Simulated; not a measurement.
**Mg_Hf in HfO2 (P2_1/c): charge-transition levels and formation energies**

Charge states of Mg_Hf in HfO2 (P2_1/c), set against the band edges. Model: a cell of 96 host atoms with 1 Hf taken out and 1 Mg put in.

Program: an electronic-structure code. Level of theory: place-levels on r2SCAN runs: charge-transition levels and formation energies with image-charge correction and potential alignment at the atomic sites; PAW set soft_1. Results are calculated unless marked as measured.

## 1. The structure

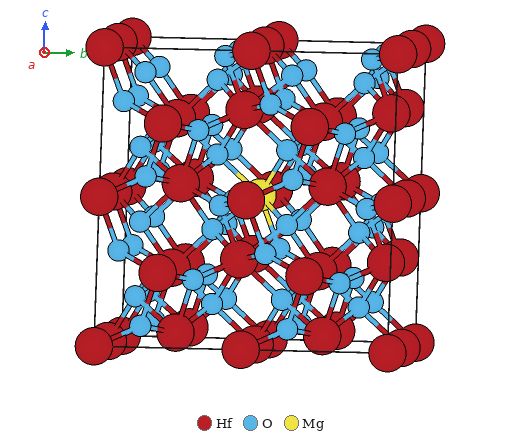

The starting structure, seen slightly off an axis (hafnium red, oxygen blue, magnesium yellow). Bonds to atoms that aren't drawn are left out. Some periodic images of atoms are drawn too.

The cell holds 96 atoms: 31 Hf, 64 O and 1 Mg. Cell: a = 10.229 Å, b = 10.363 Å, c = 10.593 Å, α = 90.0°, β = 99.5°, γ = 90.0°. It derives from HfO2 (space group P2_1/c). Nearest the centre at fractional (0.638, 0.521, 0.604): Mg88 at 0.00 Å, O93 at 2.04 Å, O22 at 2.05 Å, O68 at 2.14 Å, O84 at 2.14 Å, O91 at 2.16 Å, O53 at 2.24 Å, O90 at 2.25 Å.

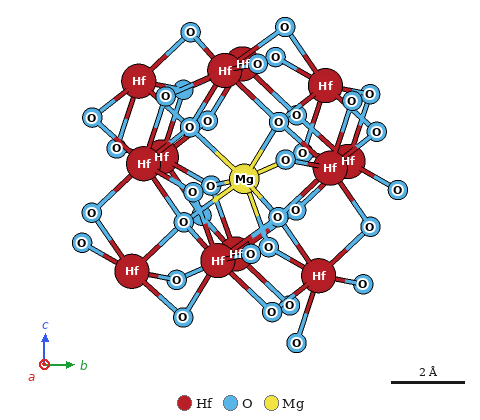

The atoms within 5 Å of the centre.

The host's dielectric constants go in as inputs: principal values (4.68, 5.06, 5.10) for the electrons alone, principal values (15.30, 19.46, 21.76) with the ions, computed on the host (DFPT, PBEsol, on the r2SCAN cell), and a cell off the functional's own equilibrium shifts the ionic part.

The cell's shortest repeat is 10.2 Å.

## 2. Charge states

Levels follow from differences of total energies between charge states, each relaxed by itself.

Each atom starts 0.05 Å or so off its site in a random direction. Forces are taken at one point at (¼, ¼, ¼). The cell holds 2 electrons more than the neutral one, with a uniform background that keeps it neutral on the whole.

The sampling was tested on the host first: at the k-points planned (1x1x1 shifted 0.25 0.25 0.25) its energy lies 0.000 eV an atom from the dense-mesh value, under the bound of 0.02 eV set for this test; that bounds the host's error, not the defect's.

One of the inputs; charge, spin and start change from state to state.

qm2.relax/input.yaml

```yaml
crystal:
  lattice:
    - [5.11472524, 0.0, 0.00439096]
    - [0.0, 5.18131434, 0.0]
    - [-0.8752188, 0.0, 5.22383757]
  atoms:
    - { symbol: Hf, position: [0.27617734, 0.45817284, 0.70826142] }
    - { symbol: Hf, position: [0.72382266, 0.95817284, 0.79173858] }
    - { symbol: Hf, position: [0.72382266, 0.54182716, 0.29173858] }
    - { symbol: Hf, position: [0.27617734, 0.04182716, 0.20826142] }
    - { symbol: O, position: [0.44799697, 0.74237157, 0.97842192] }
    - { symbol: O, position: [0.55200303, 0.24237157, 0.52157808] }
    - { symbol: O, position: [0.55200303, 0.25762843, 0.02157808] }
    - { symbol: O, position: [0.44799697, 0.75762843, 0.47842192] }
    - { symbol: O, position: [0.06994267, 0.33347536, 0.34426322] }
    - { symbol: O, position: [0.93005733, 0.83347536, 0.15573678] }
    - { symbol: O, position: [0.93005733, 0.66652464, 0.65573678] }
    - { symbol: O, position: [0.06994267, 0.16652464, 0.84426322] }
  supercell: [2, 2, 2]
  defects: [{ substitution: { at: 87, symbol: Mg } }]
total_charge: -2
basis:
  ecutwfc: 500
  xc_grid: 2
hamiltonian:
  xc: r2scan
  pseudopotentials: { kind: paw, paw: { folder: soft_1 } }
kpoints:
  mp_grid: { grid: [1, 1, 1], shift: [0.25, 0.25, 0.25] }
scf:
  occupations: { method: fixed }
  max_iter: 100
output:
  forces: true
  charged_corrections:
    epsilon: [[5.04, 0.0, 0.14], [0.0, 5.06, 0.0], [0.14, 0.0, 4.74]]
    static_epsilon: [[21.35, 0.0, 1.58], [0.0, 19.46, 0.0], [1.58, 0.0, 15.71]]
relax:
  f_tol: 0.02
  max_steps: 80
  random_displacement: { amplitude: 0.05, seed: 5963 }
checkpoint:
  write: "../qm2.relax.run"
  compress: false
  write_wavefunctions: true
  write_every: 100000
```

On the command line:

```sh
$ dft run input.yaml --threads 32 --pin off --max-ram 56524MiB --backend cuda --events-out ev --progress --plain --runs-dir out --max-vram 78GiB
```

The relaxed structure is kept and the sampling changed to a 2×2×2 shifted mesh.

The run of this state that the levels use, under r2SCAN:

qm2.point/input.yaml

```yaml
crystal:
  checkpoint: "../qm2.relax.run"
  host: checkpoint
total_charge: -2
basis:
  ecutwfc: 500
  xc_grid: 2
hamiltonian:
  xc: r2scan
  pseudopotentials: { kind: paw, paw: { folder: soft_1 } }
kpoints:
  mp_grid: { grid: [2, 2, 2], shift: [0.5, 0.5, 0.5] }
scf:
  occupations: { method: fermi_dirac, width: 0.01 }
  max_iter: 100
output:
  forces: true
  eigenvalues: true
  charged_corrections:
    epsilon: [[5.04, 0.0, 0.14], [0.0, 5.06, 0.0], [0.14, 0.0, 4.74]]
    static_epsilon: [[21.35, 0.0, 1.58], [0.0, 19.46, 0.0], [1.58, 0.0, 15.71]]
    defect_position: [0.638089, 0.520914, 0.604131]
  eigenstates: { localisation: true }
  populations: true
checkpoint:
  read: "../qm2.relax.run"
  write: "../qm2.point.run"
  compress: false
  write_wavefunctions: false
  write_every: 100000
```

Relaxations under r2SCAN at one point at (¼, ¼, ¼); times on 1 × NVIDIA GB200 with 32 threads of Arm Neoverse V2, shared host:

```tsv
charge	moment (μB)	occupations	outcome	steps	largest displacement against the far atoms (Å)	time
−2	0	fixed	converged	6	0.15	11 s
−1	1	fixed	converged	15	0.16	38 s
0	0	fixed	converged	9	0.14	19 s
0	2	fixed	converged	13	0.16	35 s
+1	1	fixed	converged	11	0.17	38 s
+1	3	fixed	converged	23	0.23	66 s
```

Single points under r2SCAN at a 2×2×2 shifted mesh; times on 1 × NVIDIA GB200 with 32 threads of Arm Neoverse V2, shared host:

```tsv
charge	moment (μB)	occupations	outcome	time
−2	0	fermi-dirac	converged	5.6 s
−1	1	fermi-dirac	converged	21 s
0	0	fermi-dirac	converged	10 s
0	2	fermi-dirac	converged	20 s
+1	1	fermi-dirac	converged	20 s
+1	3	fermi-dirac	converged	22 s
```

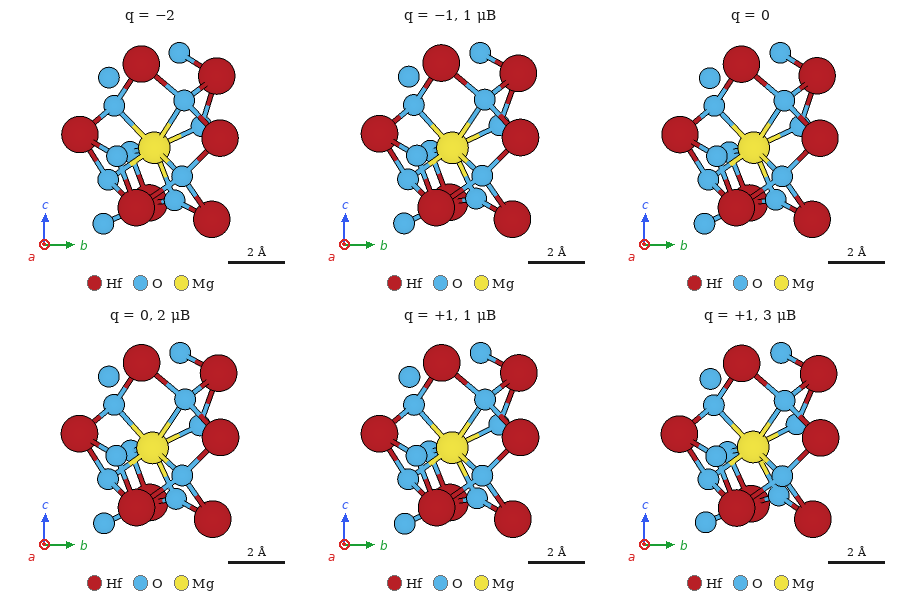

The structures near the centre after relaxation with r2SCAN, by charge. Bonds to atoms that aren't drawn are left out.

Distances (Å) from Mg88 to the nearest atoms after relaxation with r2SCAN:

```tsv
charge	moment (μB)	1.	2.	3.	4.	5.	6.
−2	0	O 2.02	O 2.08	O 2.15	O 2.19	O 2.25	O 2.26
−1	1	O 2.02	O 2.13	O 2.14	O 2.15	O 2.16	O 2.24
0	0	O 2.02	O 2.09	O 2.17	O 2.17	O 2.22	O 2.25
0	2	O 2.01	O 2.12	O 2.14	O 2.16	O 2.16	O 2.23
+1	1	O 2.02	O 2.14	O 2.14	O 2.15	O 2.16	O 2.23
+1	3	O 2.06	O 2.12	O 2.13	O 2.15	O 2.16	O 2.18
```

## 3. Levels against the band edges, r2SCAN

A charged cell interacts with its images and the background, and its potential has another zero than the host's. place-levels removes the first by a point-charge model, screened by the static dielectric constant since the ions have relaxed around the charge, and the second by comparing potentials at atoms far from the defect.

The host is a run of the defect-free crystal in the same cutoffs, grids and k-points, so that basis and sampling errors cancel in part in the differences. Its band edges come from a run of the primitive cell that searches the zone for them. The host is run in a cell of 24 atoms on a matching mesh. Chemical potentials are energies per atom of Hf (hcp) and Mg (hcp), run with the same functional and cutoff.

levels.point.yaml

```yaml
host:
  run: host.point.run
  levels_from: { run: edges.point.run }
states: [qm2.point.run, qm1_M1.point.run, q0.point.run, q0_M2.point.run, qp1_M1.point.run, qp1_M3.point.run]
geometry_from:
  qm2.point.run: qm2.relax.run
  qm1_M1.point.run: qm1_M1.relax.run
  q0.point.run: q0.relax.run
  q0_M2.point.run: q0_M2.relax.run
  qp1_M1.point.run: qp1_M1.relax.run
  qp1_M3.point.run: qp1_M3.relax.run
  host.point.run: host.relax.run
chemical_potentials:
  Hf:
    energy: -15733.791958
    dataset: "<sha256 of the dataset>"
  Mg:
    energy: -1926.407918
    dataset: "<sha256 of the dataset>"
epsilon:
  - [5.04, 0.0, 0.14]
  - [0.0, 5.06, 0.0]
  - [0.14, 0.0, 4.74]
static_epsilon:
  - [21.35, 0.0, 1.58]
  - [0.0, 19.46, 0.0]
  - [1.58, 0.0, 15.71]
vertical:
  - { from: qm2.point.run, to: qm2.point_neutral.run }
  - { from: qm1_M1.point.run, to: qm1_M1.point_neutral.run }
  - { from: qp1_M1.point.run, to: qp1_M1.point_neutral.run }
  - { from: qp1_M3.point.run, to: qp1_M3.point_neutral.run }
```

On the command line:

```sh
$ dft place-levels levels.point.yaml -- --threads 32 --pin off --max-ram 56524MiB --backend cuda --max-vram 78GiB
```

Numbers of over 12 decimals in the logs are rounded to 6 here.

What it wrote:

```text
[... repeated set-up lines and file paths are left out, and long positions are rounded to six places ...]
(+1/0) 0.059 eV beneath the valence edge (-0.082 eV without the band-filling correction), in the valence band
(0/-1) 0.035 eV above the valence edge, 4.561 eV under the conduction edge
(-1/-2) 0.321 eV above the valence edge, 4.275 eV under the conduction edge
formation energy of charge +1: +8.255 eV with the Fermi level at the valence edge
formation energy of charge 0: +8.197 eV with the Fermi level at the valence edge
formation energy of charge -1: +8.231 eV with the Fermi level at the valence edge
formation energy of charge -2: +8.552 eV with the Fermi level at the valence edge
vertical -2 to 0: no energy, since no alignment is typed
  the change from vertical[0].from (qm2.point.run) to vertical[0].to (qm2.point_neutral.run): by its potential at epsilon [[5.04, 0, 0.14], [0, 5.06, 0], [0.14, 0, 4.74]] it stands at 0.548 0.609 0.621, with an rms radius of about 6.4 Å (3.7 3.8 3.6 Å across [...]
vertical -1 to 0: no energy, since no alignment is typed
  the change from vertical[1].from (qm1_M1.point.run) to vertical[1].to (qm1_M1.point_neutral.run): by its potential at epsilon [[5.04, 0, 0.14], [0, 5.06, 0], [0.14, 0, 4.74]] it stands at 0.347 0.225 0.215, with an rms radius of about 6.0 Å (4.3 2.9 3.0 Å [...]
vertical +1 to 0: no energy, since no alignment is typed
  the change from vertical[2].from (qp1_M1.point.run) to vertical[2].to (qp1_M1.point_neutral.run): by its potential at epsilon [[5.04, 0, 0.14], [0, 5.06, 0], [0.14, 0, 4.74]] it stands at 0.843 0.667 0.682, with an rms radius of about 5.5 Å (4.0 2.9 2.5 Å [...]
vertical +1 to 0: no energy, since no alignment is typed
  the change from vertical[3].from (qp1_M3.point.run) to vertical[3].to (qp1_M3.point_neutral.run): by its potential at epsilon [[5.04, 0, 0.14], [0, 5.06, 0], [0.14, 0, 4.74]] it stands at 0.045 0.504 0.627, with an rms radius of about 3.8 Å (2.5 2.2 1.9 Å [...]
  edges by r2scan of host.levels_from (edges.point.run), its mesh sampled to repeats of 30.69 Å (the valence edge +0.092 eV and the conduction edge -0.106 eV from those of the host's own run), gap 4.596 eV; the host is sampled to repeats of 26.92 Å
  the defect's cells are sampled to repeats of 26.92 Å, like sampling
  charge +1: -526266.0100 eV with its correction of -0.260 eV, at epsilon [[21.35, 0, 1.58], [0, 19.46, 0], [1.58, 0, 15.71]], aligned at sites: -0.3656 eV, mean over 48 atomic sites at or beyond 5.11 Å from the defect at [0.6381, 0.5209, 0.6041], with [...]
  charge 0: +0.000 eV for its dipole among its images, +0.087 omitted
  charge -1: -526240.8697 eV with its correction of +0.366 eV, at epsilon [[21.35, 0, 1.58], [0, 19.46, 0], [1.58, 0, 15.71]], aligned at sites: -0.2610 eV, mean over 48 atomic sites at or beyond 5.11 Å from the defect at [0.6381, 0.5209, 0.6041], with [...]
[...]
vertical[0].to (qm2.point_neutral.run): levels filled in part (TS 0.018 eV): its energy is of no whole electron's
  of vertical[0].to (qm2.point_neutral.run): its displacements don't fall off away from the defect: farther atoms stand 0.013 Å off the host's places. [...]
  of vertical[1].from (qm1_M1.point.run): its displacements don't fall off away from the defect: farther atoms stand 0.013 Å off the host's places. [...]
  vertical[1].to (qm1_M1.point_neutral.run): levels filled in part (TS 0.015 eV): its energy is of no whole electron's
  of vertical[1].to (qm1_M1.point_neutral.run): its displacements don't fall off away from the defect: farther atoms stand 0.013 Å off the host's places. [...]
  of vertical[2].from (qp1_M1.point.run): its displacements don't fall off away from the defect: farther atoms stand 0.017 Å off the host's places. [...]
```

The job ended after 0.69 s (32 threads of Arm Neoverse V2, shared host).

Levels between the charges placed, in eV above the valence top:

```tsv
	gap (eV)	(+1/0)	(0/−1)	(−1/−2)
r2SCAN	4.60	-0.06	0.03	0.32
```

Corrections by state:

```tsv
charge	moment (μB)	image terms and alignment (eV)	band filling (eV)	ε used	over the lowest of its charge, as the program ranks them, band filling apart (eV)
+1	3.0	-0.260	-0.023	principal values (15.30, 19.46, 21.76)	0.000
0	2.0	0.000	-	-	0.000
−1	1.0	0.366	-	principal values (15.30, 19.46, 21.76)	0.000
−2	0.0	0.879	-	principal values (15.30, 19.46, 21.76)	0.000
+1	1.0	-0.278	-	principal values (15.30, 19.46, 21.76)	0.002
0	0.0	0.000	-	-	0.136
```

The charged structures listed were also run neutral, and place-levels reads from each pair, by the potential or the spins, how wide the charge is by which they differ; that can be the carrier of either run.

```tsv
charge	rms radius (Å)	spread where it is widest against the cell (Å)	wide from (Å)	reading
+1	3.8	2.52	1.75	wide
−1	6.0	4.25	1.75	wide
−2	6.4	3.82	1.79	wide
```

The neutral runs of these pairs need not share the spin of the lowest neutral state, and very wide values only mean spread over the cell.

From the program's caveats on the states, each cut to its opening words:

- charge +1 (3 μB): it parts from the run at its places by a charge that spreads by about 2.5 Å along one vector (1.7 Å or more is wide), by its potential at epsilon [[5.04, 0, [...]
- charge +1 (3 μB): a band-filling correction moves a carrier to the host's band edge, which changes its energy by -0.023 eV
- charge +1 (3 μB): its displacements don't fall off away from the defect: farther atoms stand 0.018 Å off the host's places
- charge +1 (3 μB), 0 (2 μB), −1 (1 μB), +1 (1 μB): flagged: stability check not made
- charge 0 (2 μB): the far atoms show a dipole or second moment of the defect's charge, for which the correction takes or leaves out 0.087 eV: further moments aren't read, and [...]
- charge 0 (2 μB), +1 (1 μB): its displacements don't fall off away from the defect: farther atoms stand 0.017 Å off the host's places
- charge −1 (1 μB): it parts from the run at its places by a charge that spreads by about 4.3 Å along one vector (1.7 Å or more is wide), by its potential at epsilon [[5.04, 0, [...]
- charge −1 (1 μB), −2: its displacements don't fall off away from the defect: farther atoms stand 0.013 Å off the host's places
- charge −2: it parts from the run at its places by a charge that spreads by about 3.8 Å along one vector (1.8 Å or more is wide), by its potential at epsilon [[5.04, 0, [...]
- charge +1 (1 μB): it parts from the run at its places by a charge that spreads by about 4 Å along one vector (1.7 Å or more is wide), by its potential at epsilon [[5.04, 0, [...]
- charge 0: its displacements don't fall off away from the defect: farther atoms stand 0.012 Å off the host's places

The host's formation energy from the elements is -3.796 eV per atom; it sets how far the chemical potentials can move.

Limit set by the element alone; other compounds of these elements are not counted. Chemical potentials from the elements' reference states: Hf 0.00 eV, O -5.69 eV, Mg 0.00 eV. Formation energy by charge state (Hf-rich; gap 4.60 eV):

```tsv
charge	at valence top (eV)	at conduction bottom (eV)	correction included (eV)
+1	8.26	12.85	-0.28
0	8.20	8.20	0.00
−1	8.23	3.64	0.37
−2	8.55	-0.64	0.88
```

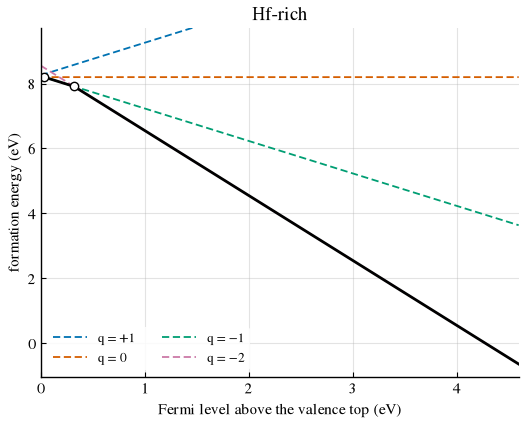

Formation energy against Fermi level; the thick line follows the lowest charge state and circles mark the transition levels.

Limit set by the element alone; other compounds of these elements are not counted. Chemical potentials from the elements' reference states: O 0.00 eV, Hf -11.39 eV, Mg 0.00 eV. Formation energies (O-rich), with the Fermi level at the valence top and at the conduction bottom (gap 4.60 eV):

```tsv
charge	at valence top (eV)	at conduction bottom (eV)	correction included (eV)
+1	-3.13	1.46	-0.28
0	-3.19	-3.19	0.00
−1	-3.16	-7.75	0.37
−2	-2.84	-12.03	0.88
```

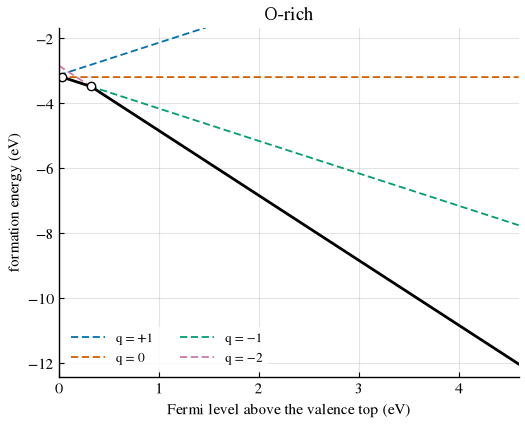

Formation energy against Fermi level; the thick line follows the lowest charge state and circles mark the transition levels.

The charge transition levels (eV, zero at the valence-band top of the host):

```tsv
	conduction bottom	valence top
Mg_Hf	4.60	0.00
```

```tsv
	level	energy (eV)
Mg_Hf	(+1/0)	-0.06
Mg_Hf	(0/−1)	0.03
Mg_Hf	(−1/−2)	0.32
```

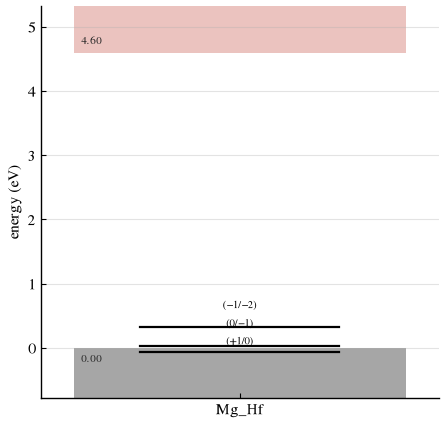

Charge transition levels. Shaded: valence and conduction bands.

## 4. Effect of the sampling

The relaxations' own energies give the levels at their sampling, for comparison.

levels.relax_mesh.yaml

```yaml
host:
  run: host.relax.run
  levels_from: { run: edges.relax.run }
states: [qm2.relax.run, qm1_M1.relax.run, q0.relax.run, q0_M2.relax.run, qp1_M1.relax.run, qp1_M3.relax.run]
chemical_potentials:
  Hf:
    energy: -15733.791958
    dataset: "<sha256 of the dataset>"
  Mg:
    energy: -1926.407918
    dataset: "<sha256 of the dataset>"
```

On the command line:

```sh
$ dft place-levels levels.relax_mesh.yaml -- --threads 32 --pin off --max-ram 56524MiB --backend cuda --max-vram 78GiB
```

What it wrote:

```text
(+1/0) 0.080 eV beneath the valence edge, in the valence band
(0/-1) 0.031 eV above the valence edge, 4.565 eV under the conduction edge
(-1/-2) 0.322 eV above the valence edge, 4.273 eV under the conduction edge
formation energy of charge +1: +8.279 eV with the Fermi level at the valence edge
formation energy of charge 0: +8.199 eV with the Fermi level at the valence edge
formation energy of charge -1: +8.230 eV with the Fermi level at the valence edge
formation energy of charge -2: +8.552 eV with the Fermi level at the valence edge
  edges by r2scan of host.levels_from (edges.relax.run), its mesh sampled to repeats of 30.69 Å (the valence edge +0.096 eV and the conduction edge -0.182 eV from those of the host's own run), gap 4.596 eV; the host is sampled to repeats of 14.56 Å
[... the lines on each state left out ...]
```

The job ended after 0.24 s (32 threads).

Levels between neighbouring charges, in eV above the valence top:

```tsv
	gap (eV)	(+1/0)	(0/−1)	(−1/−2)
one point at (¼, ¼, ¼)	4.60	-0.08	0.03	0.32
a 2×2×2 shifted mesh	4.60	-0.06	0.03	0.32
```

Going from one point at (¼, ¼, ¼) to a 2×2×2 shifted mesh moves the levels that carry no band-filling term by up to 0.00 eV and formation energies against the elements by up to 0.02 eV; band-filling terms, which differ between samplings, are in these energies.

## 5. Outcome

| Property | Result |
| --- | --- |
| gap of the host | 4.60 eV (r2SCAN) |
| level (plus 1/0) | 0.06 eV below the valence top (-0.08 eV above the valence top without the band-filling term) |
| level (0/minus 1) | 0.03 eV above the valence top |
| level (minus 1/minus 2) | 0.32 eV above the valence top |
| lowest of the charges placed, just above the valence top (0.02 eV) | 0 |
| lowest of the charges placed, just below the conduction bottom (0.02 eV) | −2 |
| lowest formation energy at mid-gap of the charges run, Hf-rich | 3.96 eV |
| lowest formation energy at mid-gap of the charges run, O-rich | -7.43 eV |

Of the charges placed (−2, −1, 0 and +1), the lowest changes at 0.03 eV (0/−1) and 0.32 eV (−1/−2) above the valence top, in a gap of 4.60 eV. (0/−1) and (−1/−2) lie nearer to a band edge than the share of the finite-size correction in them (0.37 and 0.51 eV), and that correction holds for a localised charge alone. (0/−1) lies 0.03 eV from a band edge, less than the doubt on such levels. Charges below −2 were not placed, so these runs say nothing of levels that involve them. States placed: +1 at 3 μB and 1 μB; 0 at 2 μB and 0 μB; −1 at 1 μB; −2 at 0 μB. Other spin states or structures, where not listed, weren't placed. The program finds carriers beyond a band edge of the host and adds a band-filling term at charge +1 (-0.02 eV); steps to such a charge show no bound level, and a defect level inside a band would be read the same way. Mg is taken at its element; compounds, which aren't counted here, bound the chemical potentials and would shift these formation energies. The lowest formation energy (O-rich) is negative across the gap, so the defect would form by itself: these chemical potentials lie beyond what competing compounds allow, or the host is unstable against it. Going from one point at (¼, ¼, ¼) to a 2×2×2 shifted mesh moves the levels that carry no band-filling term by up to 0.00 eV and formation energies against the elements by up to 0.02 eV; band-filling terms, which differ between samplings, are in these energies. Limits: r2SCAN makes the gap too small and tends to spread out bound carriers; where a gas molecule sets a chemical potential or the host's formation energy, its binding is uncorrected; spin–orbit coupling, which can matter with heavy atoms, is left out.

[Logs are printed without paths, hosts, clocks, repeated set-up lines and the standing remarks that a program may print on its own settings, such as how far it seeks lower states.]

[Hosts, paths, dates, database ids (printed as entryN), source tags and the programs' standing remarks are cut or masked in the printed files.]

[Where a table of states has a column of steps, it counts the stored structures, which are thinned; the runs took as many ionic steps or more.]

[A defect's name tells the site on which it was built; relaxed atoms can leave that site.]

[For some hosts the program warned that the k-mesh of the response run may be too coarse for force constants and the static dielectric constant; such warnings are not shown here.]
